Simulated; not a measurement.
# Angle-resolved view of trilayer T-CdI2, part 3 of 3

Aim: the bands that angle-resolved photoemission would see on trilayer T-CdI2, and the vacuum level. Spin–orbit coupling is left out of the bands unless a step names it.

DFT, PBE, plane-wave PAW, default files, scalar-relativistic.

So far, gap on the k-mesh (eV): step 2 (the crystal that the slab is cut from) 2.40.

**5. Density and potential on the grid**

The density, the localisation function and the potential are written on the grid, to look at the bonding.

The input, input.yaml:

```yaml
crystal:
  lattice:
    - [4.2440000002, 0.0, 0.0]
    - [-2.1220000001, 3.6754118138, 0.0]
    - [0.0, 0.0, 32.1365256]
  atoms:
    - { symbol: I, position: [0.3333333333, 0.6666666667, 0.766841642] }
    - { symbol: Cd, position: [0.0, 0.0, 0.7128186271] }
    - { symbol: I, position: [0.6666666667, 0.3333333333, 0.6589282458] }
    - { symbol: I, position: [0.3333333333, 0.6666666667, 0.5538329081] }
    - { symbol: Cd, position: [0.0, 0.0, 0.5] }
    - { symbol: I, position: [0.6666666667, 0.3333333333, 0.4461670919] }
    - { symbol: I, position: [0.3333333333, 0.6666666667, 0.3410717542] }
    - { symbol: Cd, position: [0.0, 0.0, 0.2871813729] }
    - { symbol: I, position: [0.6666666667, 0.3333333333, 0.233158358] }
kpoints:
  mp_grid: { grid: [6, 6, 1] }
scf:
  occupations: { method: fermi_dirac, width: 0.02 }
  n_extra_bands: 9
hamiltonian:
  xc: pbe
  pseudopotentials: { kind: paw }
output:
  forces: true
  write_density: true
  write_potential: true
  elf: true
  volumetric_format: npy
```

On the command line:

```console
$ dft run input.yaml --threads 4 --pin off --max-ram 14336MiB --backend cpu --events-out ev --progress --plain --runs-dir out
```

Numbers of over 12 decimals in the logs are rounded to 6 here.

Output:

```text
[...]
Crystal: 9 atoms, lattice volume = 501.280 Å³
Basis set: ecut = 420 eV, 9737 PW (Γ), exchange–correlation on 60×60×432 points (8 copies of the dense FFT grid, shifted against one another)
Bands: 90, of which v1, the nominal top of the filled ones, is band 81 counted from 1 (80 counted from 0)
Symmetry: 12 space group operations
[...]
k-points: 7 of 36
[...]
SCF iter   1: F=—  HF=-69845.997019 eV  |F-HF|=—  |Δ(HF+E_count)|=         —  Δρ=5.76e-4  dr2=1.78e-3  ethr=1.77e-3  ⟨swp⟩=11.3  Hψ=2994  notcnv=0  defer=1
[...]
SCF iter   8: F=-69846.000084 eV  HF=-69846.000084 eV  |F-HF|=1.88e-8  |Δ(HF+E_count)|=   3.79e-8  Δρ=1.74e-6  dr2=2.68e-8  ethr=6.17e-11  ⟨swp⟩=17.3  Hψ=4832  notcnv=0
SCF 1 converged in 8 iterations: F = -69846.000084 eV  dr2 = 2.68e-8
[...]
SCF converged after 8 iterations
Free energy (F): -69846.000084 eV
[...]
Internal energy: -69846.000084 eV  (E = F + TS)
E sigma→0 (E₀):  -69846.000084 eV
Fermi energy:    2.924152 eV
[...]
--- Forces (eV/Å), atoms counted from 1 ---
  atom   1  I      0.00000000     0.00000000     0.09786163
  atom   2  Cd     0.00000000    -0.00000000     0.02957505
  atom   3  I     -0.00000000    -0.00000000     0.01446305
  atom   4  I     -0.00000000     0.00000000     0.00011989
  atom   5  Cd     0.00000000    -0.00000000     0.00000000
  atom   6  I      0.00000000    -0.00000000    -0.00011989
  atom   7  I      0.00000000     0.00000000    -0.01446305
  atom   8  Cd    -0.00000000     0.00000000    -0.02957505
  atom   9  I     -0.00000000    -0.00000000    -0.09786163
  max |Σ_I F_I| component: 2.53e-18 eV/Å
--- Band table (eV; the first three rows and the last of 7) ---
  k-point 0: bands = [... 77 lower, 1.6990, 1.6990, 1.7373, 1.7373, 4.3249, 4.7090, 5.1565, 6.2448, ... 5 higher]
  k-point 1: bands = [... 77 lower, 1.5443, 1.5793, 1.6748, 1.7389, 4.9738, 5.0834, 5.2238, 6.8584, ... 5 higher]
  k-point 2: bands = [... 77 lower, 1.4185, 1.4432, 1.5454, 1.6414, 4.3727, 4.5919, 4.7841, 6.8020, ... 5 higher]
  k-point 6: bands = [... 77 lower, 1.0869, 1.0869, 1.3738, 1.3738, 4.4734, 4.7591, 5.0496, 7.3823, ... 5 higher]
```

Run time: 5.4 s. Hardware: 4 threads of Arm Neoverse V2, shared host; peak memory 1.3 GiB; 21 s of CPU time.

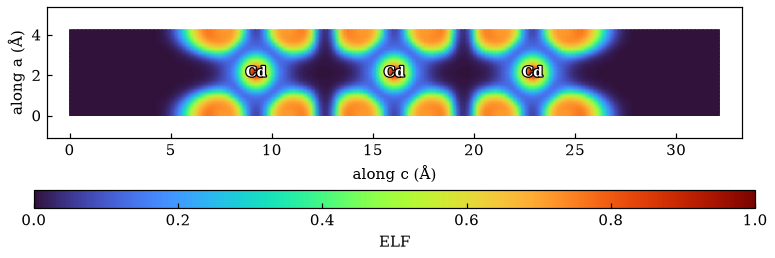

ELF in the ca plane at fractional y = 0.000, with atoms of Cd within 0.2 Å of it. It is the smooth field of the valence electrons, not physical close to the nuclei. The map starts off the cell's origin, so that atoms lie inside it.

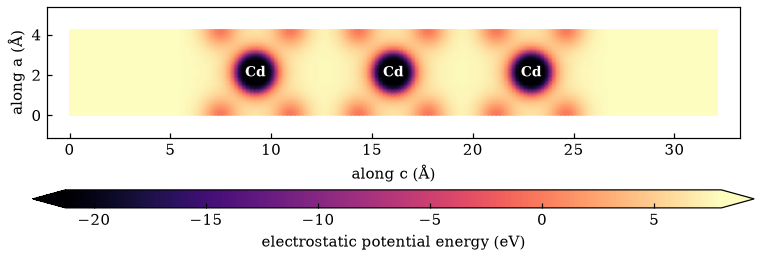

Electrostatic potential energy in the ca plane at fractional y = 0.000, with atoms of Cd within 0.2 Å of it. With pseudopotentials it is smooth inside the atoms' cores, unlike the true potential. The map starts off the cell's origin, so that atoms lie inside it.

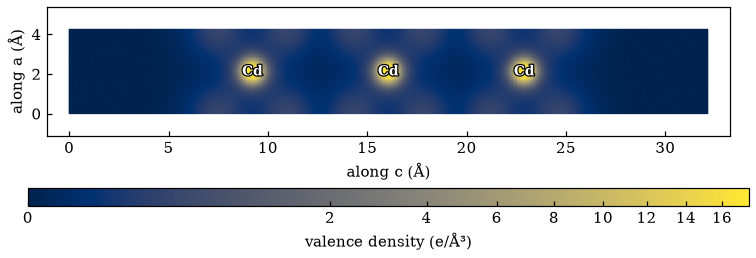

Valence density in the ca plane at fractional y = 0.000, with atoms of Cd within 0.2 Å of it. It is the smooth field of the valence electrons, not physical close to the nuclei. The map starts off the cell's origin, so that atoms lie inside it. The colour scale is stretched toward low values.

**6. Outcome**

```
ionisation potential                                                         : 6.26 eV
electron affinity (Kohn–Sham)                                                : 3.91 eV
Cd 4d centre of the filled part above −10 eV, from the plotted curve, middle : -7.32 eV
```

**Reading.** The valence top of trilayer T-CdI2 lies 6.26 eV below the vacuum and the lowest empty level 3.91 eV. The gap on the path is indirect, from a point between Γ and M to M. At 21.2 eV the valence spectrum has its highest listed peaks within 9.95 eV at 0.6 eV (I 5p), 3.6 eV (I 5p) and 7.4 eV (Cd 4d). At 1486.7 eV the valence spectrum has its highest listed peak within 13 eV at 7.4 eV (Cd 4d). The shell named is the one with most of the intensity, cross sections included, not always the one with most states there. In the main run, from 1486.7 eV towards hard X-rays the I 5s share grows by 18 points, as its cross section falls more slowly with photon energy than those of the shells it gains on. The in-plane lattice is the parent's, not this functional's own, and band edges are sensitive to such strain. Semilocal functionals put filled localised shells such as Cd 4d too near the top of the filled states. Spin–orbit coupling is left out, which matters for the heavy atoms here. The affinity uses the Kohn–Sham gap, which is too small, so the true affinity is lower and the true ionisation potential usually higher.

[Logs are printed without paths, hosts, clocks, repeated set-up lines and the standing remarks that a program may print on its own settings, such as how far it seeks lower states.]

[Hosts, paths, dates, database ids (printed as entryN), source tags and the programs' standing remarks are cut or masked in the printed files.]

[Maps of the electrostatic potential energy from the program leave out the sawtooth potential of an applied field or a dipole correction, so their vacuum need not be flat; work functions include it.]
